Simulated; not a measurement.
# YbZn15Se16 (charge +1): single-point calculation (part 1 of 2)

The run: single-point calculation of YbZn15Se16 (defect cell, 32 atoms in the cell, total charge +1). Method and program: DFT PBE+U, scalar-relativistic, plane waves, PAW, Ueff = 6 eV on Yb f, spin-polarised.

The structure derives from a Materials Project entry. It belongs to a series of runs on one base structure; here: search for the state of the open shells. Figures and captions count atoms from 1; the log counts them from 0 in places.

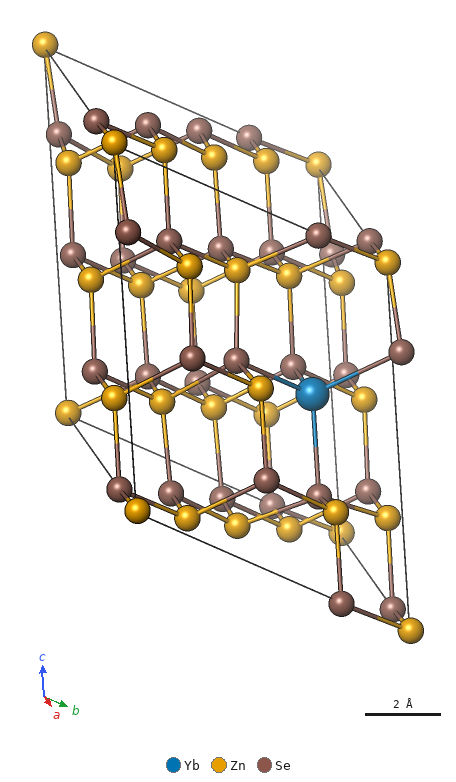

**Figure 1.** The structure (ball-and-stick view of the cell of the calculation, seen slightly off an axis). An atom can appear more than once, as a periodic image. Near neighbours in the periodic cell (some may lie outside the picture): Yb has 4 Se at 2.76 Å; Zn has 4 Se at 2.45 to 2.48 Å; Se has 1 Yb at 2.76 Å and 3 Zn at 2.45 Å; Se has 4 Zn at 2.46 to 2.48 Å.

The input
```yaml
crystal:
  lattice:
    - [-5.7317611755, 5.7317611755, -5.7317611755]
    - [-5.7317611755, -5.7317611755, 5.7317611755]
    - [5.7317611755, 5.7317611755, 5.7317611755]
  atoms:
    - { symbol: Yb, position: [0.75, 0.75, 0.5], spin: 1.0 }
    - { symbol: Zn, position: [0.4961613913, 0.0036183615, 0.5] }
    - { symbol: Zn, position: [0.4961613913, 0.75, 0.7536183615] }
    - { symbol: Zn, position: [0.25, 0.25, 0.5] }
    - { symbol: Zn, position: [0.2574569702, 0.0038386087, 0.7538386087] }
    - { symbol: Zn, position: [0.25, 0.75, 0.0] }
    - { symbol: Zn, position: [0.0036183615, 0.4961613913, 0.5] }
    - { symbol: Zn, position: [0.0038386087, 0.2574569702, 0.7538386087] }
    - { symbol: Zn, position: [0.0038386087, 0.0038386087, 0.0074569702] }
    - { symbol: Zn, position: [0.0036183615, 0.75, 0.2461613913] }
    - { symbol: Zn, position: [0.75, 0.4961613913, 0.7536183615] }
    - { symbol: Zn, position: [0.75, 0.25, 0.0] }
    - { symbol: Zn, position: [0.75, 0.0036183615, 0.2461613913] }
    - { symbol: Zn, position: [0.4963816385, 0.4963816385, -0.0074569702] }
    - { symbol: Zn, position: [0.4963816385, 0.2425430298, 0.2463816385] }
    - { symbol: Zn, position: [0.2425430298, 0.4963816385, 0.2463816385] }
    - { symbol: Se, position: [0.028468843, 0.028468843, 0.778468843] }
    - { symbol: Se, position: [0.75, 0.247078135, 0.7510738754] }
    - { symbol: Se, position: [0.75, 0.0010738754, -0.002921865] }
    - { symbol: Se, position: [0.4989261246, 0.4989261246, 0.7460042596] }
    - { symbol: Se, position: [0.5039957404, 0.252921865, 0.002921865] }
    - { symbol: Se, position: [0.4989261246, -0.0039957404, 0.2489261246] }
    - { symbol: Se, position: [0.247078135, 0.75, 0.7510738754] }
    - { symbol: Se, position: [0.252921865, 0.5039957404, 0.002921865] }
    - { symbol: Se, position: [0.252921865, 0.252921865, 0.2539957404] }
    - { symbol: Se, position: [0.247078135, 0.0010738754, 0.5] }
    - { symbol: Se, position: [0.0010738754, 0.75, -0.002921865] }
    - { symbol: Se, position: [-0.0039957404, 0.4989261246, 0.2489261246] }
    - { symbol: Se, position: [0.0010738754, 0.247078135, 0.5] }
    - { symbol: Se, position: [0.75, 0.75, 0.221531157] }
    - { symbol: Se, position: [0.75, 0.471531157, 0.5] }
    - { symbol: Se, position: [0.471531157, 0.75, 0.5] }
  host:
    lattice:
      - [0.0, 2.8658805878, 2.8658805878]
      - [2.8658805878, 0.0, 2.8658805878]
      - [2.8658805878, 2.8658805878, 0.0]
    atoms:
      - { symbol: Zn, position: [0.0, 0.0, 0.0] }
      - { symbol: Se, position: [0.75, 0.75, 0.75] }
total_charge: 1
basis:
  ecutwfc: 420
  xc_grid: 2
kpoints:
  mp_grid: { grid: [1, 1, 1], shift: [0.0, 0.0, 0.0] }
hamiltonian:
  xc: pbe
  hubbard: { sites: [{ species: Yb, l: f, u_eff: 6.0 }] }
scf:
  occupations: { method: gaussian, width: 0.02 }
output:
  forces: true
  stress: false
  eigenvalues: true
  populations: true
  hubbard: { sites: [{ species: Yb, l: f }] }
magnetization:
  spin_polarized: true
```

Launch command:
```bash
dft run input.yaml --threads 8 --pin off --max-ram 16384MiB --backend cpu --events-out ev --progress --plain --runs-dir out
```

Log
```
Yb: projections on atomic orbitals take those of the free atom [Kr 4d10] 4f14 5s2 5p6 5d0 6s2, of charge +0.00 (hamiltonian.pseudopotentials.projection_atoms); the dataset's partial waves leave at most 1.5e-4 of an orbital's norm unspanned inside its sphere
Zn: projections on atomic orbitals take those of the free atom [Ar] 3d10 4s2, of charge +0.00 (hamiltonian.pseudopotentials.projection_atoms); the dataset's partial waves leave at most 6.8e-7 of an orbital's norm unspanned inside its sphere
Se: projections on atomic orbitals take those of the free atom [Ar] 3d10 4s2 4p4, of charge +0.00 (hamiltonian.pseudopotentials.projection_atoms); the dataset's partial waves leave at most 2.3e-6 of an orbital's norm unspanned inside its sphere
Engine: dft, aarch64-unknown-linux-gnu
Pseudopotentials: kind: paw
Pseudopotential: Yb, paw, valence charge 24, recommended cutoff 420 eV (normal), Yb.paw
Pseudopotential: Zn, paw, valence charge 12, recommended cutoff 420 eV (normal), Zn.paw
Pseudopotential: Se, paw, valence charge 16, recommended cutoff 420 eV (normal), Se.paw
Functional definition: PBE
  parameter kappa = 0.804
  parameter beta = 0.06672455060314922
  exchange = pbe_x(kappa = kappa, mu = beta*pi^2/3)
  correlation = pbe_c(beta = beta)
Crystal: 32 atoms, lattice volume = 753.224 Å³
Basis set: ecut = 420 eV, 14771 PW (Γ), exchange–correlation on 144×144×144 points (8 copies of the dense FFT grid, shifted against one another)
Bands: 276, of which v1, the nominal top of the filled ones, is band 230 counted from 1 (229 counted from 0)
Symmetry: 24 space group operations
Space group: I-43m (ITA 217), of the structure as read, at distance tolerance 9.1e-5 Å
Magnetic group: BNS 217.78 (UNI 1580), of the structure as read, at distance tolerance 9.1e-5 Å
k-points: 1
Non-local potential: Yb, projectors of the file, l = 0: 3, l = 1: 2, l = 2: 2, l = 3: 3
Non-local potential: Zn, projectors of the file, l = 0: 2, l = 1: 2, l = 2: 3, l = 3: 1
Non-local potential: Se, projectors of the file, l = 0: 2, l = 1: 2, l = 2: 3, l = 3: 1
PAW form: soft (Blöchl's): semilocal exchange-correlation on the pseudo side does not see the compensation charge
PAW one-centre angular grid: Yb, 590 points (default); XC on 64 Gauss nodes
PAW one-centre angular grid: Zn, 590 points (default); XC on 64 Gauss nodes
PAW one-centre angular grid: Se, 590 points (default); XC on 64 Gauss nodes
Initial density: superposition of atomic densities (chi_scale 0.1, normalization cell, long waves kept (reshape's long-wave potential 0.09 eV rms))
Starting moments: Σ|m| = 1 μB on 1 of 32 sites
Initial wavefunctions: pseudopotential atomic-orbital guess
Functional: x = pbe(κ = 0.804, μ = 0.2195149727645171), c = pbe(β = 0.06672455060314922)
SCF iter   1: F=—  HF=-151120.896184 eV  |F-HF|=—  |Δ(HF+E_count)|=         —  Δρ=3.75e-2 (↑3.01e-2 ↓3.75e-2)  dr2=1.98e1  dr2_m=1.07e0  M=0.255 μB ∫|m|=0.272 μB  β_m=0.30  ethr=3.10e-3  ⟨swp⟩=6.0  Hψ=1916  notcnv=0  defer=5
preconditioner: auto → Resta (q_TF=auto, 2.512 Å⁻¹)  ε∞=4.8  [insulator: Δε(μ)=1.290 eV  Ē_g=11.923 eV  σ=0.020 eV  W_gap=0.79  n_scr=200 (ndim 8)  ℏωp=23.2 eV  f_vac=0.058  D(μ)=104.46/eV (n_scr^D=1552)  ε∞_Penn≈4.8]
spin=Collinear: Resta preconditioning applied to the charge; magnetization (m = ρ↑ − ρ↓) channel mixes plain (no charge-response kernel on spin).
SCF iter   2: F=—  HF=-151116.249826 eV  |F-HF|=—  |Δ(HF+E_count)|=    4.65e0  Δρ=1.96e-2 (↑1.66e-2 ↓1.96e-2)  dr2=5.69e0  dr2_m=5.04e-1  M=0.541 μB ∫|m|=0.559 μB  β_m=0.30  ethr=3.10e-3  ⟨swp⟩=2.5  Hψ=1109  notcnv=0  defer=80
SCF iter   3: F=—  HF=-151114.538578 eV  |F-HF|=—  |Δ(HF+E_count)|=    1.71e0  Δρ=9.53e-3 (↑6.95e-3 ↓9.53e-3)  dr2=1.02e0  dr2_m=2.48e-1  M=0.725 μB ∫|m|=0.749 μB  β_m=0.30  ethr=1.24e-3  ⟨swp⟩=2.5  Hψ=848  notcnv=0  defer=81
SCF iter   4: F=—  HF=-151114.467721 eV  |F-HF|=—  |Δ(HF+E_count)|=   7.09e-2  Δρ=2.59e-2 (↑5.89e-3 ↓2.59e-2)  dr2=8.82e0  dr2_m=7.27e-1  M=1.000 μB ∫|m|=1.037 μB  β_m=1.00  ethr=2.23e-4  ⟨swp⟩=2.5  Hψ=944  notcnv=0  defer=81
SCF iter   5: F=—  HF=-151114.216611 eV  |F-HF|=—  |Δ(HF+E_count)|=   2.51e-1  Δρ=1.25e-2 (↑1.25e-2 ↓1.14e-2)  dr2=1.20e-1  dr2_m=9.54e-1  M=0.992 μB ∫|m|=1.038 μB  β_m=0.30  ethr=2.23e-4  ⟨swp⟩=3.5  Hψ=1117  notcnv=0  defer=78
SCF iter   6: F=—  HF=-151114.507801 eV  |F-HF|=—  |Δ(HF+E_count)|=   2.91e-1  Δρ=1.94e-2 (↑1.02e-2 ↓1.94e-2)  dr2=7.92e0  dr2_m=1.48e-1  M=1.000 μB ∫|m|=1.050 μB  β_m=1.00  ethr=2.61e-5  ⟨swp⟩=3.0  Hψ=1140  notcnv=0  defer=78
SCF iter   7: F=—  HF=-151114.170050 eV  |F-HF|=—  |Δ(HF+E_count)|=   3.38e-1  Δρ=1.76e-2 (↑1.12e-2 ↓1.76e-2)  dr2=3.78e-1  dr2_m=1.43e0  M=0.838 μB ∫|m|=0.895 μB  β_m=0.30  ethr=2.61e-5  ⟨swp⟩=3.0  Hψ=1010  notcnv=0  defer=78
SCF iter   8: F=—  HF=-151114.358657 eV  |F-HF|=—  |Δ(HF+E_count)|=   1.89e-1  Δρ=1.46e-2 (↑6.92e-3 ↓1.46e-2)  dr2=5.34e-1  dr2_m=7.99e-1  M=0.828 μB ∫|m|=0.883 μB  β_m=0.30  ethr=2.61e-5  ⟨swp⟩=2.0  Hψ=1106  notcnv=0  defer=78
SCF iter   9: F=—  HF=-151114.457847 eV  |F-HF|=—  |Δ(HF+E_count)|=   9.92e-2  Δρ=1.14e-2 (↑4.09e-3 ↓1.14e-2)  dr2=4.77e-1  dr2_m=4.14e-1  M=0.904 μB ∫|m|=0.957 μB  β_m=0.30  ethr=2.61e-5  ⟨swp⟩=2.0  Hψ=863  notcnv=0  defer=78
SCF iter  10: F=—  HF=-151114.490856 eV  |F-HF|=—  |Δ(HF+E_count)|=   3.30e-2  Δρ=8.98e-3 (↑2.14e-3 ↓8.98e-3)  dr2=4.27e-1  dr2_m=2.13e-1  M=0.955 μB ∫|m|=1.009 μB  β_m=0.30  ethr=2.61e-5  ⟨swp⟩=2.0  Hψ=1027  notcnv=0  defer=78
SCF iter  11: F=—  HF=-151114.494496 eV  |F-HF|=—  |Δ(HF+E_count)|=   3.64e-3  Δρ=7.05e-3 (↑9.03e-4 ↓7.05e-3)  dr2=3.53e-1  dr2_m=1.09e-1  M=0.979 μB ∫|m|=1.037 μB  β_m=0.30  ethr=2.61e-5  ⟨swp⟩=1.5  Hψ=792  notcnv=0  defer=78
Mixer restart at iter 11: flushing history
spin-set hold released at iteration 11 (site moments contracting): the magnetisation degrees of freedom join the quasi-Newton model from the next iteration; the mixer history was flushed
SCF iter  12: F=—  HF=-151114.448864 eV  |F-HF|=—  |Δ(HF+E_count)|=   4.56e-2  Δρ=2.15e-3 (↑2.15e-3 ↓7.81e-4)  dr2=1.15e-2  dr2_m=1.33e-2  M=0.999 μB ∫|m|=1.061 μB  β_m=0.28  ethr=2.61e-5  ⟨swp⟩=3.0  Hψ=988  notcnv=0  defer=78
SCF iter  13: F=—  HF=-151114.442529 eV  |F-HF|=—  |Δ(HF+E_count)|=   6.33e-3  Δρ=3.79e-3 (↑8.80e-4 ↓3.79e-3)  dr2=9.48e-2  dr2_m=3.72e-2  M=0.995 μB ∫|m|=1.060 μB  β_m=0.10  ethr=2.50e-6  ⟨swp⟩=3.0  Hψ=1144  notcnv=0  defer=78
SCF iter  14: F=—  HF=-151114.435165 eV  |F-HF|=—  |Δ(HF+E_count)|=   7.36e-3  Δρ=1.02e-3 (↑1.02e-3 ↓6.64e-4)  dr2=1.52e-2  dr2_m=3.08e-4  M=1.000 μB ∫|m|=1.073 μB  β_m=0.23  ethr=2.50e-6  ⟨swp⟩=3.0  Hψ=988  notcnv=0  defer=78
SCF iter  15: F=—  HF=-151114.429894 eV  |F-HF|=—  |Δ(HF+E_count)|=   5.27e-3  Δρ=4.72e-4 (↑4.27e-4 ↓4.72e-4)  dr2=1.43e-3  dr2_m=1.24e-3  M=0.999 μB ∫|m|=1.077 μB  β_m=0.51  ethr=2.50e-6  ⟨swp⟩=3.0  Hψ=1031  notcnv=0  defer=78
SCF iter  16: F=—  HF=-151114.430297 eV  |F-HF|=—  |Δ(HF+E_count)|=   4.03e-4  Δρ=5.54e-4 (↑1.46e-4 ↓5.54e-4)  dr2=3.72e-3  dr2_m=3.08e-4  M=1.000 μB ∫|m|=1.084 μB  β_m=0.47  ethr=3.11e-7  ⟨swp⟩=3.0  Hψ=1168  notcnv=0  defer=78
SCF iter  17: F=—  HF=-151114.430245 eV  |F-HF|=—  |Δ(HF+E_count)|=   5.21e-5  Δρ=4.94e-4 (↑8.40e-5 ↓4.94e-4)  dr2=2.76e-3  dr2_m=3.00e-4  M=1.000 μB ∫|m|=1.085 μB  β_m=0.38  ethr=3.11e-7  ⟨swp⟩=1.0  Hψ=474  notcnv=0  defer=78
SCF iter  18: F=—  HF=-151114.430144 eV  |F-HF|=—  |Δ(HF+E_count)|=   1.01e-4  Δρ=3.61e-4 (↑3.91e-5 ↓3.61e-4)  dr2=1.44e-3  dr2_m=1.82e-4  M=1.000 μB ∫|m|=1.086 μB  β_m=0.43  ethr=3.11e-7  ⟨swp⟩=2.0  Hψ=488  notcnv=0  defer=78
SCF iter  19: F=—  HF=-151114.430032 eV  |F-HF|=—  |Δ(HF+E_count)|=   1.11e-4  Δρ=1.31e-4 (↑6.55e-6 ↓1.31e-4)  dr2=1.71e-4  dr2_m=2.80e-5  M=1.000 μB ∫|m|=1.086 μB  β_m=0.72  ethr=3.11e-7  ⟨swp⟩=2.0  Hψ=847  notcnv=0  defer=78
SCF iter  20: F=—  HF=-151114.430023 eV  |F-HF|=—  |Δ(HF+E_count)|=   9.75e-6  Δρ=3.01e-5 (↑2.36e-6 ↓3.01e-5)  dr2=8.94e-6  dr2_m=1.46e-6  M=1.000 μB ∫|m|=1.086 μB  β_m=0.86  ethr=3.72e-8  ⟨swp⟩=2.0  Hψ=928  notcnv=0  defer=78
SCF iter  21: F=—  HF=-151114.429934 eV  |F-HF|=—  |Δ(HF+E_count)|=   8.82e-5  Δρ=1.46e-6 (↑8.37e-7 ↓1.46e-6)  dr2=2.85e-8  dr2_m=5.00e-9  M=1.000 μB ∫|m|=1.086 μB  β_m=0.89  ethr=2.18e-11  ⟨swp⟩=12.0  Hψ=3762  notcnv=0
SCF iter  22: F=-151114.429934 eV  HF=-151114.429934 eV  |F-HF|=3.49e-8  |Δ(HF+E_count)|=   2.44e-8  Δρ=1.74e-6 (↑5.77e-7 ↓1.74e-6)  dr2=3.24e-8  dr2_m=4.11e-9  M=1.000 μB ∫|m|=1.086 μB  ethr=6.21e-12  ⟨swp⟩=3.0  Hψ=2013  notcnv=0
SCF 1 converged in 22 iterations: F = -151114.429934 eV  dr2 = 3.24e-8
  greatest PAW one-centre occupation: 1.000 electrons in one spin orbital (limit 2), on the Se atom at site 18 (counted from 0), in its partial waves of l = 2
Symmetry: 6 space group operations
Initial density: read from a saved state, or passed on in memory by an earlier SCF of this step, an earlier step, the calling program or the single point that the run made first
Starting moments: Σ|m| = 1 μB on 1 of 32 sites; this step starts from the density that it was given
iter 1 solved again at ethr=7.44e-12 eV; its pass at ethr=2.18e-7 eV (dr2=3.42e-8 eV) is discarded
```

The PBE+U single point behind this (32 atoms in its input) took 50 s (wall time) on 8 threads of Arm Neoverse V2, with a peak memory of 1.7 GiB. The machine was shared with other jobs. The program was a development build.
